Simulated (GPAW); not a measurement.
# Cost against accuracy in the optics of TiPt3

Settings are changed, step by step, from a base run on TiPt3. The cell comes from an older database entry, whose edges can differ from later determinations, mostly by under a per cent.

Calculated with GPAW 26.7.0; DFT, PBE, plane-wave PAW (GPAW data sets), scalar-relativistic, RPA, optical limit.

The database entry behind the starting cell is an old determination (1943), so it need not match the best structure at ambient conditions.

## Step 1: Starting point

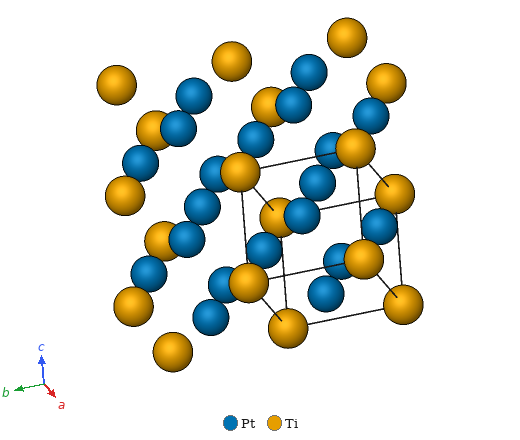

The starting structure, seen from a free direction (platinum blue, titanium orange). 1×2×2 cells are drawn. Some periodic images of atoms are drawn too.

## Step 2: Ground state

The self-consistent density comes first; it also tells whether there is a gap, which decides the occupations and the need for a Drude term.

This step: DFT, PBE, plane-wave PAW (GPAW data sets), scalar-relativistic, ground state (GPAW 26.7.0).

Contents of gs.py:

```python
from ase import Atoms
from ase.dft.bandgap import bandgap
from gpaw import GPAW, PW, FermiDirac

atoms = Atoms(['Pt', 'Pt', 'Pt', 'Ti'],
              cell=[[3.897000000000, 0.000000000000, 0.000000000000],
                    [0.000000000000, 3.897000000000, 0.000000000000],
                    [0.000000000000, 0.000000000000, 3.897000000000]],
              scaled_positions=[[0.500000000000, 0.500000000000, 0.000000000000],
                                [0.500000000000, 0.000000000000, 0.500000000000],
                                [0.000000000000, 0.500000000000, 0.500000000000],
                                [0.000000000000, 0.000000000000, 0.000000000000]],
              pbc=[True, True, True])
atoms.calc = GPAW(mode=PW(450), xc='PBE', kpts={'size': (6, 6, 6), 'gamma': True},
                  occupations=FermiDirac(0.05), maxiter=150, txt='gs.txt')
print('energy (eV)', atoms.get_potential_energy())
print('Fermi level (eV)', atoms.calc.get_fermi_level())
print('valence electrons', atoms.calc.get_number_of_electrons())
print('gap (eV)', bandgap(atoms.calc, output=None)[0])
print('direct gap (eV)', bandgap(atoms.calc, direct=True, output=None)[0])
atoms.calc.write('gs.gpw')
```

Run with:

```bash
$ OMP_NUM_THREADS=1 python gs.py
```

Numbers of over 12 decimals in the logs are rounded to 6 here.

Log:

```text
__  _  _
 | _ |_)|_||  |
 |__||  | ||/\| - 26.7.0

Versions:
  Python: 3.12.14
  ASE:    3.29.0
  Numpy:  2.5.5
  Scipy:  1.18.1
  Libxc:  7.0.0

Input parameters:
  mode=PW(ecut=450.000000),
  kpts=MonkhorstPack(size=(6, 6, 6), gamma=True),
  maxiter=150,
  occupations=Occupations(name='fermi-dirac', width=0.05, fixmagmom=False),
  xc=XC(name='PBE')

Diagonalizing LCAO Hamiltonian
Converting LCAO to pw mode
[...]
|        ... |               |           |
|         21 |         8.964 |     2.000 |
|         22 |         8.964 |     2.000 |
[...]
|         36 |        14.613 |     0.000 |
|        ... |               |           |
|         39 |        24.569 |     0.000 |

No gap
No difference between direct/indirect transitions

--- standard output ---
energy (eV) -29.218132
Fermi level (eV) 12.612858
valence electrons 60.0
gap (eV) 0.0
direct gap (eV) 0.0
[key lines of the parts left out:]
Converged in 11 steps
Free energy:     -29.225202
dipole moment: (-25.844399, -25.844399, -25.844399)  # |e|*Ang
```

Elapsed: 22 s, on 1 thread of Arm Neoverse V1, shared host; peak memory 0.17 GiB.

Numbers from this step:

| Quantity | Value |
| --- | --- |
| energy | -29.22 eV |
| Fermi energy | 12.61 eV |
| electrons | 60 |

There are states at the Fermi level within the smearing, so the occupations stay smeared and the carriers get a Drude term.

## Step 3: Bands for the response

The response needs many more empty bands than the density does.

This step: DFT, PBE, plane-wave PAW (GPAW data sets), scalar-relativistic, bands at fixed density (GPAW 26.7.0).

Contents of nscf.py:

```python
from ase.dft.bandgap import bandgap
from gpaw import GPAW, FermiDirac

calc = GPAW('gs.gpw').fixed_density(kpts={'size': (10, 10, 10), 'gamma': True}, nbands=66, convergence={'bands': 60},
                                    occupations=FermiDirac(0.05), txt='nscf.txt')
print('gap (eV)', bandgap(calc, output=None)[0])
print('direct gap (eV)', bandgap(calc, direct=True, output=None)[0])
print('top band over the Fermi level (eV)', min(calc.get_eigenvalues(kpt=k)[59] for k in range(len(calc.get_ibz_k_points()))) - calc.get_fermi_level())
calc.write('full.gpw', mode='all')
```

Run with:

```bash
$ OMP_NUM_THREADS=1 python nscf.py
```

Log:

```text
Diagonalizing LCAO Hamiltonian
Converting LCAO to pw mode
convergence criteria:
- Maximum integral of absolute [eigenst]ate change: 4e-08 eV^2 / valence electron
maximum number of iterations: 150

SCF iterations
|iter     |      energy | eigst |  dens |
|iter:   1||             | +2.66 |       |
|iter:   2||             | +1.20 |       |
|iter:   3||             | -0.19 |       |
[...]
|iter:  10||             | -6.67 |       |
|iter:  11||             | -7.29 |       |
|iter:  12||             | -7.69c|       |
SCF steps: 12
  __  _  _
 | _ |_)|_||  |
 |__||  | ||/\| - 26.7.0

Versions:
  Python: 3.12.14
  ASE:    3.29.0
  Numpy:  2.5.5
  Scipy:  1.18.1
  Libxc:  7.0.0

Input parameters:
  mode=PW(ecut=450.000000),
  convergence={'bands': 60},
  gpts=array([20, 20, 20]),
  kpts=MonkhorstPack(size=(10, 10, 10), gamma=True),
  maxiter=150,
  nbands=66,
  occupations=Occupations(name='fermi-dirac', width=0.05, fixmagmom=False),
  parallel={},
  xc=XC(name='PBE')

--- standard output ---
gap (eV) 0.0
direct gap (eV) 0.0
top band over the Fermi level (eV) 27.039262
```

The job ended after 90 s (1 thread; peak memory 0.25 GiB).

## Step 4: Dielectric function, RPA

Transitions between filled and empty bands, summed over the zone, give the optical response, so mesh, band count and broadening shape it.

The induced potential is part of this response.

This step: DFT, PBE, plane-wave PAW (GPAW data sets), scalar-relativistic, RPA, optical limit (GPAW 26.7.0).

Contents of df.py:

```python
from gpaw.response.df import DielectricFunction

df = DielectricFunction('full.gpw', frequencies={'type': 'nonlinear', 'domega0': 0.03, 'omega2': 8},
                        ecut=30,
                        eta=0.1,
                        nbands=60,
                        rate=0.03,
                        txt='df.txt')
for direction in ['x']:
    df.get_dielectric_function(xc='RPA', direction=direction, filename=f'df_{direction}.csv')
```

Run with:

```bash
$ OMP_NUM_THREADS=1 python df.py
```

Log:

```text
Using integrator: PointIntegrator
NonLinearFrequencyDescriptor(from 0.000 to 89.005 eV, 530 points)
Nonperiodic BCs:  [False False False]
Using integrator: PointIntegrator
NonLinearFrequencyDescriptor(from 0.000 to 89.005 eV, 530 points)
Nonperiodic BCs:  [False False False]
Using integrator: PointIntegrator

Calculating chi0 body with:
    Ground state adapter containing:
    Number of spins: 1
    Number of kpoints: 1000
    Number of irreducible kpoints: 56
    Number of completely occupied states: 25
    Number of partially occupied states: 34

[...]
Integral kind: spectral function wings

Calculating drude chi0 with:
    Number of frequency points:530
    Plasma frequency decay rate: 0.03 eV

    Ground state adapter containing:
    Number of spins: 1
    Number of kpoints: 1000
    Number of irreducible kpoints: 56
    Number of completely occupied states: 25
    Number of partially occupied states: 34

Symmetries of q_c:
    Direct symmetries (Uq -> q): 48
    Indirect symmetries (TUq -> q): 0
In total 48 allowed symmetries.

56 groups of equivalent kpoints. 94.400000% reduction.

Integral kind: intraband
Plasma frequency:
[[1.65+0.j 0.  +0.j 0.  +0.j]
 [0.  +0.j 1.65+0.j 0.  +0.j]
 [0.  +0.j 0.  +0.j 1.65+0.j]]
```

It took 24 s on 1 thread; peak memory 0.26 GiB.

The Im ε, E ∥ x has structure finer than the step of the table below, so its rows give means over 0.5 eV, whole bins alone (the curve runs from 0.305 to 15.0 eV). Peaks (eV: height): 0.85: 33.0, 2.21: 38.3, 2.59: 39.4.

Sum at mesh points, not converged in k. Table of Im ε, E ∥ x by photon energy; means over each step:

| photon energy (eV) | Im ε, E ∥ x |
| --- | --- |
| 1.0 | 27.5 |
| 1.5 | 30.0 |
| 2.0 | 34.6 |
| 2.5 | 36.5 |
| 3.0 | 24.9 |
| 3.5 | 17.4 |
| 4.0 | 11.1 |
| 4.5 | 7.91 |
| 5.0 | 6.78 |
| 5.5 | 5.55 |
| 6.0 | 4.93 |
| 6.5 | 4.61 |
| 7.0 | 4.20 |
| 7.5 | 4.37 |
| 8.0 | 4.27 |
| 8.5 | 3.44 |
| 9.0 | 3.59 |
| 9.5 | 3.40 |
| 10.0 | 2.92 |
| 10.5 | 2.28 |
| 11.0 | 2.18 |
| 11.5 | 1.90 |
| 12.0 | 1.88 |
| 12.5 | 1.70 |
| 13.0 | 1.84 |
| 13.5 | 1.66 |
| 14.0 | 1.49 |
| 14.5 | 1.49 |

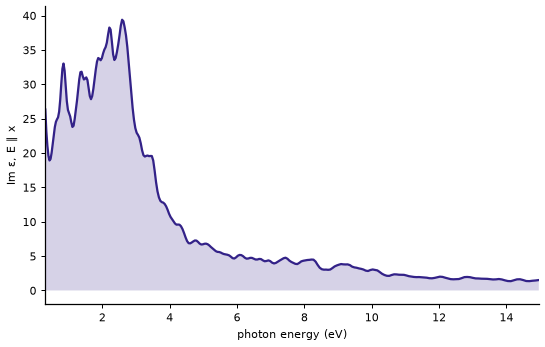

Im ε, E ∥ x against photon energy.

## Step 5: Fewer bands

The geometry of step 4 again, with the band count changed.

How many empty bands does the window need?

df.py: that of step 4 with these lines changed.

```diff
@@ -5,3 +5,3 @@
                         eta=0.1,
-                        nbands=60,
+                        nbands=40,
                         rate=0.03,
```

Run with:

```bash
$ OMP_NUM_THREADS=1 python df.py
```

Log:

```text
Using integrator: PointIntegrator
NonLinearFrequencyDescriptor(from 0.000 to 70.275 eV, 506 points)
Nonperiodic BCs:  [False False False]
Using integrator: PointIntegrator
NonLinearFrequencyDescriptor(from 0.000 to 70.275 eV, 506 points)
Nonperiodic BCs:  [False False False]
Using integrator: PointIntegrator

Calculating chi0 body with:
    Ground state adapter containing:
    Number of spins: 1
    Number of kpoints: 1000
    Number of irreducible kpoints: 56
    Number of completely occupied states: 25
    Number of partially occupied states: 34

[...]
Integral kind: spectral function wings

Calculating drude chi0 with:
    Number of frequency points:506
    Plasma frequency decay rate: 0.03 eV

    Ground state adapter containing:
    Number of spins: 1
    Number of kpoints: 1000
    Number of irreducible kpoints: 56
    Number of completely occupied states: 25
    Number of partially occupied states: 34

Symmetries of q_c:
    Direct symmetries (Uq -> q): 48
    Indirect symmetries (TUq -> q): 0
In total 48 allowed symmetries.

56 groups of equivalent kpoints. 94.400000% reduction.

Integral kind: intraband
Plasma frequency:
[[1.65+0.j 0.  +0.j 0.  +0.j]
 [0.  +0.j 1.65+0.j 0.  +0.j]
 [0.  +0.j 0.  +0.j 1.65+0.j]]
```

It took 14 s on 1 thread; peak memory 0.26 GiB.

The runs together. Im ε against photon energy; read off at these points:

| photon energy (eV) | base run | fewer bands |
| --- | --- | --- |
| 0.8 | 31.4 | 31.4 |
| 1.0 | 25.9 | 26.0 |
| 1.4 | 31.5 | 31.5 |
| 2.0 | 34.1 | 34.1 |
| 2.2 | 38.1 | 38.0 |
| 2.6 | 39.3 | 39.2 |
| 3.0 | 23.2 | 23.2 |
| 4.0 | 11.0 | 11.1 |
| 5.0 | 6.74 | 6.88 |
| 6.0 | 4.95 | 5.03 |
| 7.0 | 4.21 | 4.29 |
| 8.0 | 4.35 | 4.41 |
| 9.0 | 3.71 | 3.68 |
| 10.0 | 3.02 | 2.95 |
| 11.0 | 2.22 | 2.05 |
| 12.0 | 1.98 | - |
| 13.0 | 1.83 | - |
| 14.0 | 1.42 | - |

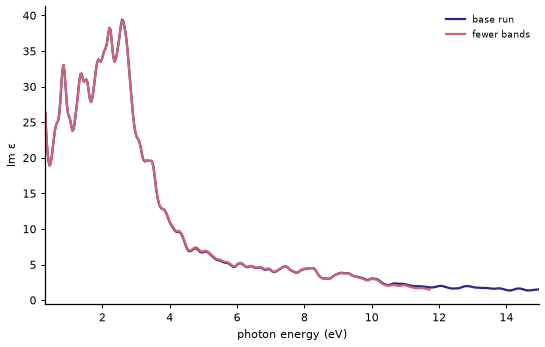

Im ε against photon energy.

The most distinct maxima of the Im ε (base run) lie at 0.85, 2.21 and 2.59 eV, the highest at 2.59 eV.

## Step 6: Tetrahedron sum

Tetrahedron integration interpolates energies linearly between mesh points.

df.py: that of step 5 with these lines changed.

```diff
@@ -5,3 +5,4 @@
                         eta=0.1,
-                        nbands=40,
+                        nbands=60,
+                        integrationmode='tetrahedron integration',
                         rate=0.03,
```

Run with:

```bash
$ OMP_NUM_THREADS=1 python df.py
```

Log:

```text
Using integrator: TetrahedronIntegrator
NonLinearFrequencyDescriptor(from 0.000 to 89.005 eV, 530 points)
Nonperiodic BCs:  [False False False]
Using integrator: TetrahedronIntegrator
NonLinearFrequencyDescriptor(from 0.000 to 89.005 eV, 530 points)
Nonperiodic BCs:  [False False False]
Using integrator: TetrahedronIntegrator

Calculating chi0 body with:
    Ground state adapter containing:
    Number of spins: 1
    Number of kpoints: 1000
    Number of irreducible kpoints: 56
    Number of completely occupied states: 25
    Number of partially occupied states: 34

[...]
In total 48 allowed symmetries.

56 groups of equivalent kpoints. 94.400000% reduction.

Calculating drude chi0 with:
    Number of frequency points:530
    Plasma frequency decay rate: 0.03 eV

    Ground state adapter containing:
    Number of spins: 1
    Number of kpoints: 1000
    Number of irreducible kpoints: 56
    Number of completely occupied states: 25
    Number of partially occupied states: 34

Symmetries of q_c:
    Direct symmetries (Uq -> q): 48
    Indirect symmetries (TUq -> q): 0
In total 48 allowed symmetries.

56 groups of equivalent kpoints. 94.400000% reduction.

Plasma frequency:
[[2.1+0.j 0. -0.j 0. +0.j]
 [0. +0.j 2.1+0.j 0. +0.j]
 [0. +0.j 0. +0.j 2.1+0.j]]
```

The job ended after 29 s (1 thread; peak memory 0.28 GiB).

The tetrahedron sum gives smoother curves; where it departs from the point sum, at least one of the two isn't converged on this mesh.

The Im ε has structure finer than the step of the table below, so its rows give means over 1 eV, whole bins alone (the curve runs from 0.305 to 15.0 eV). Peaks (eV: height): base run 0.8: 33.0, 2.2: 38.3, 2.6: 39.4; tetrahedron sum 2.6: 39.2.

The runs together. The Im ε by photon energy; means over each step:

| photon energy (eV) | base run | tetrahedron sum |
| --- | --- | --- |
| 1 | 27.5 | 32.8 |
| 2 | 33.4 | 34.5 |
| 3 | 26.8 | 27.1 |
| 4 | 11.6 | 11.7 |
| 5 | 6.60 | 6.73 |
| 6 | 4.96 | 4.95 |
| 7 | 4.38 | 4.30 |
| 8 | 4.13 | 4.08 |
| 9 | 3.45 | 3.48 |
| 10 | 2.84 | 2.98 |
| 11 | 2.14 | 2.16 |
| 12 | 1.82 | 1.83 |
| 13 | 1.78 | 1.79 |
| 14 | 1.54 | 1.57 |

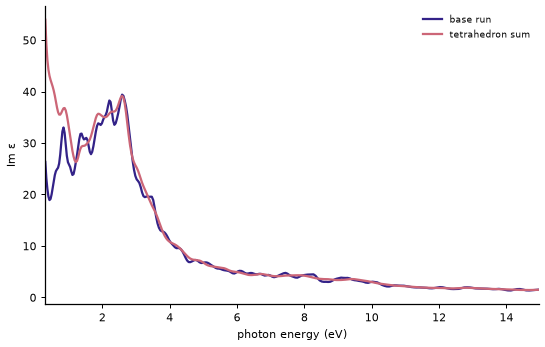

Im ε against photon energy.

## Step 7: Outcome

What this shows: The carriers' damping of 0.03 eV is typed, not computed; it shapes the response at the lowest energies. Spin-orbit coupling is left out although heavy atoms are present. In this version of GPAW the matrix elements of the optical limit are incomplete, which can lower ε − 1 by up to a tenth where first-row anions or d states rule, and shift it by more in d metals. GPAW's carrier term has the form −ωp²/(ω + i·rate)², which damps like twice the rate and fails at low energy, so the curves leave the lowest energies out. In the base run the sum runs over mesh points 0.16 Å⁻¹ apart with no interpolation, so peaks are partly noise of the mesh, and the Drude plasma energy, a sum over the Fermi surface, isn't converged.

[Machine, clock and banner lines and Python warnings are left out of the logs.]

[Logs are printed without paths, hosts, clocks, repeated set-up lines and the standing remarks that a program may print on its own settings, such as how far it seeks lower states.]

[Hosts, paths, dates, database ids (printed as entryN), source tags and the programs' standing remarks are cut or masked in the printed files.]
